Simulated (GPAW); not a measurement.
## Near-edge structure at the Na K edge of Na2S (Fm-3m)

What does one-electron theory with a core hole give for the Na K edge of Na2S (Fm-3m)?

Program: GPAW 26.7.0. Level of theory: X-ray absorption from dipole matrix elements to empty bands, plane-wave PAW PBE. Results are calculated unless marked as measured.

The database entry behind the starting cell differs from later determinations by our own check (about 0.15 % long), so it need not match the best structure at ambient conditions.

## (1) Starting point

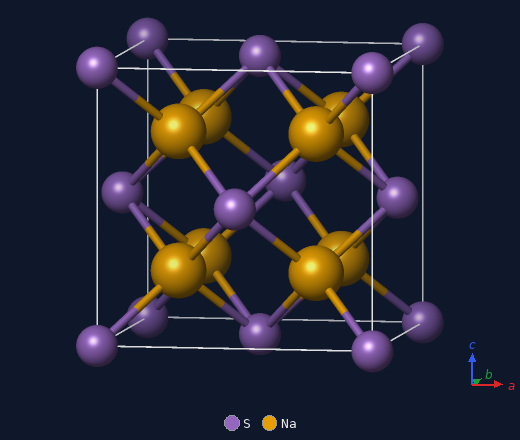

The starting structure, seen slightly off an axis (sulfur purple, sodium orange). This picture shows the conventional cell, with its axes. Some periodic images of atoms are drawn too.

## (2) The field without a hole

The ground state comes first: it tells whether the system has a gap, which decides how the excited electron is treated.

File scf.py:

```python
import numpy as np
from ase import Atoms
from ase.parallel import parprint, paropen
from gpaw import GPAW, PW, FermiDirac, Mixer, MixerDif, setup_paths
from gpaw.test import gen
setup_paths.insert(0, '.')
gen('Na', name='nch1s', xcname='PBE', corehole=(1, 0, 0), write_xml=True)
from gpaw.mpi import world
world.barrier()

atoms = Atoms('SNa2',
    cell=[[0, 3.2735, 3.2735],
     [3.2735, 0, 3.2735],
     [3.2735, 3.2735, 0]],
    scaled_positions=[[0, 0, 0],
     [0.75, 0.75, 0.75],
     [0.25, 0.25, 0.25]],
    pbc=True)
atoms.calc = calc = GPAW(legacy_gpaw=True, mode=PW(500), xc='PBE', setups={1: 'nch1s'},
    kpts={'size': (7, 7, 7), 'gamma': True}, occupations=FermiDirac(0.05),
    charge=0, mixer=Mixer(0.1, 5, 50), maxiter=150,
    convergence={'density': 0.0001}, txt='scf.txt')
energy = atoms.get_potential_energy() + calc.get_reference_energy()
ef = calc.get_fermi_level()
out = dict(energy=energy, fermi=ef, forces=atoms.get_forces().tolist())
parprint(f'all-electron energy {energy:.4f} eV, Fermi level {ef:.4f} eV')
ev = np.array([[calc.get_eigenvalues(k, s) for k in range(len(calc.get_ibz_k_points()))] for s in range(calc.get_number_of_spins())])
out['homo'], out['lumo'], out['counts'] = ev[ev < ef].max(), ev[ev > ef].min(), sorted(set((ev < ef).sum((0, 2)).tolist()))
out['filled'] = (ev[:, 0] < ef).sum(1).tolist()
import json
with paropen('out.json', 'w') as f:
    json.dump(out, f)
```

Started as:

```bash
$ OMP_NUM_THREADS=1 mpirun -n 4 gpaw python scf.py
```

Numbers of over 12 decimals in the logs are rounded to 6 here.

The log of the run:

```text
Input parameters:
  convergence: {density: 0.0001}
  kpts: {gamma: True,
         size: (7, 7, 7)}
  maxiter: 150
  mixer: {backend: pulay,
          beta: 0.1,
          method: separate,
          nmaxold: 5,
          weight: 50}
  mode: {ecut: 500.0,
         name: pw}
  occupations: {fixmagmom: False,
                name: fermi-dirac,
                width: 0.05}
  setups: {1: nch1s}
  xc: PBE

Initialize ...

[... PAW data sets ...]

Reference energy: -19694.841075  # eV

Spin-paired calculation

[... convergence settings ...]
Symmetries present (total): 24
  [... symmetry matrices ...]

343 k-points: 7 x 7 x 7 Monkhorst-Pack grid
20 k-points in the irreducible part of the Brillouin zone
       k-points in crystal coordinates                weights
   0:     0.00000000    0.00000000    0.00000000          1/343
   1:     0.14285714    0.14285714    0.00000000          6/343
   2:     0.14285714    0.14285714    0.14285714          8/343
   3:     0.28571429    0.14285714    0.14285714         12/343
   4:     0.28571429    0.28571429    0.00000000          6/343
   5:     0.28571429    0.28571429    0.14285714         24/343
   6:     0.28571429    0.28571429    0.28571429          8/343
   7:     0.42857143   -0.28571429   -0.28571429         12/343
   8:     0.42857143    0.28571429   -0.42857143         48/343
   9:     0.42857143    0.28571429   -0.28571429         24/343
          ...
  19:     0.42857143    0.42857143    0.42857143          8/343

Wave functions: Plane wave expansion
  Cutoff energy: 500.000 eV
  Number of coefficients (min, max): 1760, 1807
  Pulay-stress correction: 0.000000 eV/Ang^3 (de/decut=0.000000)
  Using FFTW library
  Wavefunction extrapolation:
    Improved wavefunction reuse through dual PAW basis

Occupation numbers: Fermi-Dirac:
  width: 0.0500  # eV

Eigensolver
   Davidson(niter=2)

Densities:
  Coarse grid: 24*24*24 grid
  Fine grid: 48*48*48 grid
  Total Charge: 0.000000

Density mixing:
  Method: separate
  Backend: pulay
  Linear mixing parameter: 0.1
  old densities: 5
  Width of damping distribution: 1.1
  Damping of long wavelength oscillations: 50

[... Hamiltonian set-up ...]
Number of atoms: 3
Number of atomic orbitals: 18
Number of bands in calculation: 16
Number of valence electrons: 20
Bands to converge: occupied

... initialized

Initializing position-dependent things.

Density initialized from atomic densities
Creating initial wave functions:
  16 bands from LCAO basis set

                      Na

            Na

       S

Atomic positions and initial magnetic moments

Positions:
   0 S      0.000000    0.000000    0.000000    ( 0.0000,  0.0000,  0.0000)
   1 Na     4.910250    4.910250    4.910250    ( 0.0000,  0.0000,  0.0000)
   2 Na     1.636750    1.636750    1.636750    ( 0.0000,  0.0000,  0.0000)

Unit cell:
           periodic     x           y           z      points  spacing
  1. axis:    yes    0.000000    3.273500    3.273500    24     0.1575
  2. axis:    yes    3.273500    0.000000    3.273500    24     0.1575
  3. axis:    yes    3.273500    3.273500    0.000000    24     0.1575

  Lengths:   4.629428   4.629428   4.629428
  Angles:   60.000000  60.000000  60.000000

Effective grid spacing dv^(1/3) = 0.1718

iter:   1   -10.401039
iter:   2   -10.218656   -1.88  -1.14
iter:   3    -9.981719   -2.03  -1.21
iter:   4    -9.985676   -2.96  -1.48
iter:   5    -9.991353c  -3.46  -1.84
iter:   6    -9.991325c  -4.58  -2.84
iter:   7    -9.991388c  -5.02  -2.92
iter:   8    -9.991390c  -6.03  -3.41
iter:   9    -9.991375c  -5.27  -3.27
iter:  10    -9.991375c  -6.88  -4.35c
iter:  11    -9.991375c  -8.05c -4.64c

Converged after 11 iterations.

Dipole moment: (0.000000, 0.000000, 0.000000) |e|*Ang

Energy contributions relative to reference atoms: (reference = -19694.841075)

Kinetic:        +12.319363
Potential:      -11.428659
External:        +0.000000
XC:             -10.876372
Entropy (-ST):   -0.000000
Local:           -0.005707
SIC:             +0.000000
--------------------------
Free energy:     -9.991375
Extrapolated:    -9.991375

Showing only first 2 kpts
 Kpt  Band  Eigenvalues  Occupancy
  0     8      0.26715    2.00000
  0     9      0.26715    2.00000
  0    10      2.75624    0.00000
  0    11      7.99325    0.00000

  1     8      0.17340    2.00000
  1     9      0.17340    2.00000
  1    10      3.52680    0.00000
  1    11      7.55726    0.00000

Fermi level: 1.34054

Gap: 2.489 eV
Transition (v -> c):
  (s=0, k=0, n=9, [0.00, 0.00, 0.00]) -> (s=0, k=0, n=10, [0.00, 0.00, 0.00])
No difference between direct/indirect transitions

Forces in eV/Ang:
  0 S     0.00000    0.00000    0.00000
  1 Na   -0.00000   -0.00000   -0.00000
  2 Na   -0.00000    0.00000    0.00000
Scalar-relativistic atomic PBE calculation for Na (Sodium, Z=11)
Core hole in 1s state (1s occupation: 2.0)
450 radial gridpoints.
|------------------------------------------------|
|------------------------------------------------|
[... the atom generator's iteration count ...]

Energy contributions:
-------------------------
Kinetic:     +162.450211
XC:           -14.303683
Potential:   -310.527477
-------------------------
Total:       -162.380949

state      eigenvalue         ekin         rmax
-----------------------------------------------
1s^2.0 :   -37.985341    56.398851        0.093
2s^2.0 :    -2.085503     6.845256        0.607
2p^6.0 :    -1.053663     5.936542        0.542
3s^1.0 :    -0.100834     0.342748        3.323
3p^0.0 :    -0.027321     0.152607        4.916
-----------------------------------------------
(units: Bohr and Hartree)

Generating PAW setup
Kinetic energy of the core from tauc = 126.685197
Cutoffs:
rc(s)=2.270
rc(p)=2.300
rc(d)=2.340
rc(vbar)=2.330
rc(comp)=2.230
rc(nct)=2.340

Kinetic energy of the core states: 126.488213
Charge: 0.0
Core electrons: 4.0
Valence electrons: 7.0
Pseudo-core charge: 0.139464
Shape function alpha=2.011
Pseudo-electron charge 1.878602
state    eigenvalue         norm
--------------------------------
3s(1) :    -0.100834     0.998235
*s    :     0.899166
2p(6) :    -1.053663     0.123484
3p(0) :    -0.027321     0.995261
*d    :     0.000000
--------------------------------

Diagonalizing with gridspacing h=0.050

state   all-electron     PAW
-------------------------------
3s:      -0.100834    -0.100842
2p:      -1.053663    -1.053929
*d:                    0.024241
*f:                    0.059215
-------------------------------
all-electron energy -19704.8325 eV, Fermi level 1.3405 eV
```

Wall time 4.2 s (4 MPI ranks of Arm Neoverse V2, shared host); peak memory 0.18 GiB.

The mesh shows a gap of 2.49 eV, so the hole is first treated in a charged cell, without the excited electron.

## (3) Spectrum without a core hole, Na atom 2

Without a hole the spectrum is the empty density of states of the right symmetry on the absorber, weighted by matrix elements. It needs only the small cell and serves as the baseline. The data set with a hole of occupation 0 only carries the core orbital.

The absorber has 4 S at 2.83 Å (tetrahedral, site symmetry -43m).

File xas.py:

```python
import numpy as np
from ase import Atoms
from ase.parallel import parprint, paropen
from gpaw import GPAW, PW, FermiDirac, Mixer, MixerDif, setup_paths
from gpaw.test import gen
setup_paths.insert(0, '.')
gen('Na', name='nch1s', xcname='PBE', corehole=(1, 0, 0), write_xml=True)
from gpaw.mpi import world
world.barrier()

atoms = Atoms('SNa2',
    cell=[[0, 3.2735, 3.2735],
     [3.2735, 0, 3.2735],
     [3.2735, 3.2735, 0]],
    scaled_positions=[[0, 0, 0],
     [0.75, 0.75, 0.75],
     [0.25, 0.25, 0.25]],
    pbc=True)
atoms.calc = calc = GPAW(legacy_gpaw=True, mode=PW(500), xc='PBE', setups={1: 'nch1s'},
    kpts={'size': (7, 7, 7), 'gamma': True}, occupations=FermiDirac(0.02),
    charge=0, mixer=Mixer(0.1, 5, 50), maxiter=150,
    convergence={'density': 0.0001}, txt='scf.txt')
energy = atoms.get_potential_energy() + calc.get_reference_energy()
ef = calc.get_fermi_level()
out = dict(energy=energy, fermi=ef, forces=atoms.get_forces().tolist())
parprint(f'all-electron energy {energy:.4f} eV, Fermi level {ef:.4f} eV')
ev = np.array([[calc.get_eigenvalues(k, s) for k in range(len(calc.get_ibz_k_points()))] for s in range(calc.get_number_of_spins())])
out['homo'], out['lumo'], out['counts'] = ev[ev < ef].max(), ev[ev > ef].min(), sorted(set((ev < ef).sum((0, 2)).tolist()))
out['filled'] = (ev[:, 0] < ef).sum(1).tolist()

from ase.units import Ha
from gpaw.xas import dipole_matrix_elements
nb = int(calc.get_number_of_electrons() / 2) + 45
top, nb = nb, nb + 8 + nb // 12
nscf = calc.fixed_density(kpts={'size': (6, 6, 6), 'gamma': True}, nbands=nb,
    convergence={'bands': top, 'eigenstates': 1e-5}, maxiter=60, txt='nscf.txt')
cell = atoms.cell.array
ops = [cell.T @ U.T @ np.linalg.inv(cell.T) for U in nscf.wfs.kd.symmetry.op_scc]
filled = [10]  # bands filled in the ground state, by spin
E = np.arange(-25, 34, 0.1)
fwhm = np.interp(E, [4, 25], [0.9, 3.5])
Y, X, zero, highest = 0, 0, 1e9, 1e9
for spin in range(nscf.get_number_of_spins()):
    wfs = nscf.wfs
    A = dipole_matrix_elements(wfs.setups[1])
    eps = np.zeros((wfs.kd.nibzkpts, nb))
    d = np.zeros((3, A.shape[1], wfs.kd.nibzkpts, nb), complex)
    for kpt in wfs.kpt_u:
        if kpt.s == spin and 1 in kpt.P_ani:
            eps[kpt.k] = kpt.eps_n * Ha
            d[:, :, kpt.k] = (kpt.weight * wfs.nspins / 2) ** 0.5 * np.inner(A, kpt.P_ani[1])
    world.sum(eps)
    world.sum(d)
    T = np.einsum('amkn,bmkn->abkn', d, d.conj()).real
    T = sum(np.einsum('ai,ijkn,bj->abkn', R, T, R) for R in ops) / len(ops)
    empty = np.ones_like(eps, bool) & (np.arange(nb) >= filled[spin])
    zero, highest = min(zero, eps[empty].min()), min(highest, eps[:, top - 1].min())
    lines = [(eps, T, empty)] if spin == 0 else lines + [(eps, T, empty)]
for eps, T, empty in lines:
    f = np.einsum('aakn->akn', T).reshape(3, -1)
    x = eps.ravel() - zero
    w = np.interp(x, E, fwhm) / 2.35482
    g = np.exp(-0.5 * ((E[:, None] - x) / w) ** 2) / (w * (2 * np.pi) ** 0.5)
    Y = Y + (f * empty.ravel()) @ g.T
    X = X + (f * ~empty.ravel()) @ g.T
out.update(E=E.round(2).tolist(), xas=Y.tolist(), xes=X.tolist(), zero=zero, valid=highest - zero, nk=len(eps), nb=nb)
for i in range(0, len(E), 10):
    parprint(f'{E[i]:7.2f}', *(f'{v:10.3e}' for v in Y[:, i]))
import json
with paropen('out.json', 'w') as f:
    json.dump(out, f)
```

Started as:

```bash
$ OMP_NUM_THREADS=1 mpirun -n 4 gpaw python xas.py
```

The log of the run:

```text
Input parameters:
  convergence: {density: 0.0001}
  kpts: {gamma: True,
         size: (7, 7, 7)}
  maxiter: 150
  mixer: {backend: pulay,
          beta: 0.1,
          method: separate,
          nmaxold: 5,
          weight: 50}
  mode: {ecut: 500.0,
         name: pw}
  occupations: {fixmagmom: False,
                name: fermi-dirac,
                width: 0.02}
  setups: {1: nch1s}
  xc: PBE

Initialize ...

[...]
*d    :     0.000000
--------------------------------

Diagonalizing with gridspacing h=0.050

state   all-electron     PAW
-------------------------------
3s:      -0.100834    -0.100842
2p:      -1.053663    -1.053929
*d:                    0.024241
*f:                    0.059215
-------------------------------
all-electron energy -19704.8325 eV, Fermi level 0.6905 eV
[...]
32.00  6.324e-06  6.324e-06  6.324e-06
  33.00  6.266e-06  6.266e-06  6.266e-06
[key lines of the parts left out:]
Converged after 11 iterations.
Dipole moment: (0.000000, 0.000000, 0.000000) |e|*Ang
Free energy:     -9.991375
Fermi level: 0.69055
```

Run time: 8.8 s. Hardware: 4 MPI ranks; peak memory 0.21 GiB.

The Na K spectrum, Na atom 2, no core hole (energy from the lowest empty level; intensity scaled to a mean of 1 over the first 20 eV):

```csv
E (eV),intensity
-2.0,0.00
-0.5,0.00
1.0,0.07
2.5,0.50
4.0,0.68
5.5,1.61
7.0,1.42
8.5,0.91
10.0,0.89
11.5,1.01
13.0,1.08
14.5,1.32
16.0,1.20
17.5,1.21
19.0,1.30
20.5,1.24
22.0,1.18
23.5,1.02
25.0,0.96
26.5,0.78
28.0,0.56
29.5,0.53
31.0,0.59
```

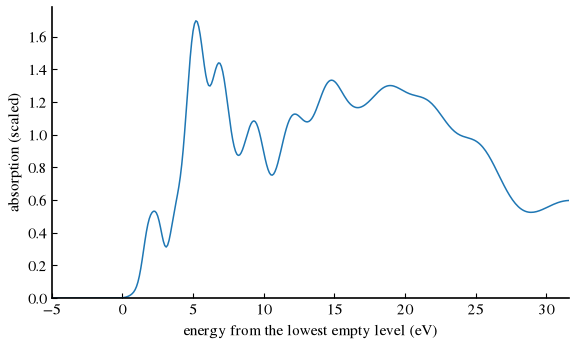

The Na K edge, Na atom 2, no core hole: main maxima at 5.2, 6.8 and 14.8 eV.

Main maxima below 24 eV (height): 2.2 eV (0.53), 5.2 eV (1.70), 6.8 eV (1.44), 9.3 eV (1.08), 12.2 eV (1.13), 14.8 eV (1.33) and 18.9 eV (1.30). A K edge sees empty p states on the absorber.

The same matrix elements for filled bands give the Na K emission of Na atom 2 (ground-state approximation; energy from the lowest empty level, largest value 1):

```csv
E (eV),emission
-24.0,0.19
-22.5,0.00
-21.0,0.00
-19.5,0.00
-18.0,0.00
-16.5,0.00
-15.0,0.00
-13.5,0.00
-12.0,0.00
-10.5,0.00
-9.0,0.00
-7.5,0.00
-6.0,0.00
-4.5,0.00
-3.0,0.00
-1.5,0.00
0.0,0.00
1.5,0.00
3.0,0.00
```

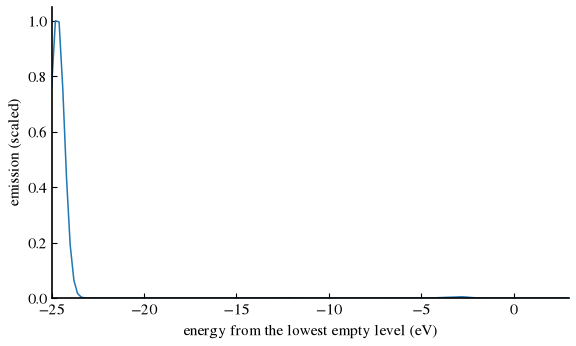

X-ray emission from the filled bands.

Emission maxima: -24.8 eV (1.00).

## (4) Supercell without a hole, the energy reference

The photon energy needs a difference of total energies, so the cell and mesh of the coming hole run are first run without a hole.

scf.py: that of step 2 with these lines changed.

```diff
@@ -10,12 +10,21 @@
 
-atoms = Atoms('SNa2',
-    cell=[[0, 3.2735, 3.2735],
-     [3.2735, 0, 3.2735],
-     [3.2735, 3.2735, 0]],
+atoms = Atoms('S4Na8',
+    cell=[[0, 0, 6.547],
+     [6.547, 0, 0],
+     [0, 6.547, 0]],
     scaled_positions=[[0, 0, 0],
+     [0, 0.5, 0.5],
+     [0.5, 0.5, 0],
+     [0.5, 0, 0.5],
      [0.75, 0.75, 0.75],
-     [0.25, 0.25, 0.25]],
+     [0.75, 0.25, 0.25],
+     [0.25, 0.25, 0.75],
+     [0.25, 0.75, 0.25],
+     [0.25, 0.25, 0.25],
+     [0.25, 0.75, 0.75],
+     [0.75, 0.75, 0.25],
+     [0.75, 0.25, 0.75]],
     pbc=True)
-atoms.calc = calc = GPAW(legacy_gpaw=True, mode=PW(500), xc='PBE', setups={1: 'nch1s'},
-    kpts={'size': (7, 7, 7), 'gamma': True}, occupations=FermiDirac(0.05),
+atoms.calc = calc = GPAW(legacy_gpaw=True, mode=PW(500), xc='PBE', setups={4: 'nch1s'},
+    kpts={'size': (3, 3, 3), 'gamma': True}, occupations=FermiDirac(0.02),
     charge=0, mixer=Mixer(0.1, 5, 50), maxiter=150,
```

Started as:

```bash
$ OMP_NUM_THREADS=1 mpirun -n 4 gpaw python scf.py
```

The log of the run:

```text
Input parameters:
  convergence: {density: 0.0001}
  kpts: {gamma: True,
         size: (3, 3, 3)}
  maxiter: 150
  mixer: {backend: pulay,
          beta: 0.1,
          method: separate,
          nmaxold: 5,
          weight: 50}
  mode: {ecut: 500.0,
         name: pw}
  occupations: {fixmagmom: False,
                name: fermi-dirac,
                width: 0.02}
  setups: {4: nch1s}
  xc: PBE

Initialize ...

[...]
3s(1) :    -0.100834     0.998235
*s    :     0.899166
2p(6) :    -1.053663     0.123484
3p(0) :    -0.027321     0.995261
*d    :     0.000000
--------------------------------

Diagonalizing with gridspacing h=0.050

state   all-electron     PAW
-------------------------------
3s:      -0.100834    -0.100842
2p:      -1.053663    -1.053929
*d:                    0.024241
*f:                    0.059215
-------------------------------
all-electron energy -78819.3292 eV, Fermi level 0.7105 eV
[key lines of the parts left out:]
Converged after 12 iterations.
Dipole moment: (0.000000, 0.000000, 0.000000) |e|*Ang
Free energy:    -39.965459
Fermi level: 0.71054
```

It took 13 s on 4 MPI ranks; peak memory 0.24 GiB.

Reference energy: -78819.329 eV with the cores included.

(Continued in part 2 of 3.)

[Banner, clock and machine lines of the logs are left out without a mark of their own.]

[Logs are printed without paths, hosts, clocks, repeated set-up lines and the standing remarks that a program may print on its own settings, such as how far it seeks lower states.]

[Hosts, paths, dates, database ids (printed as entryN), source tags and the programs' standing remarks are cut or masked in the printed files.]

[Lists of maxima count a maximum above −3 eV only where it reaches 4 % of the highest in the window and stands out from its surroundings by 2 % of it (1.5 % where it reaches 55 %); shoulders and weaker maxima are passed over, and of the rest the first, up to two pre-edge ones and the few strongest are named.]
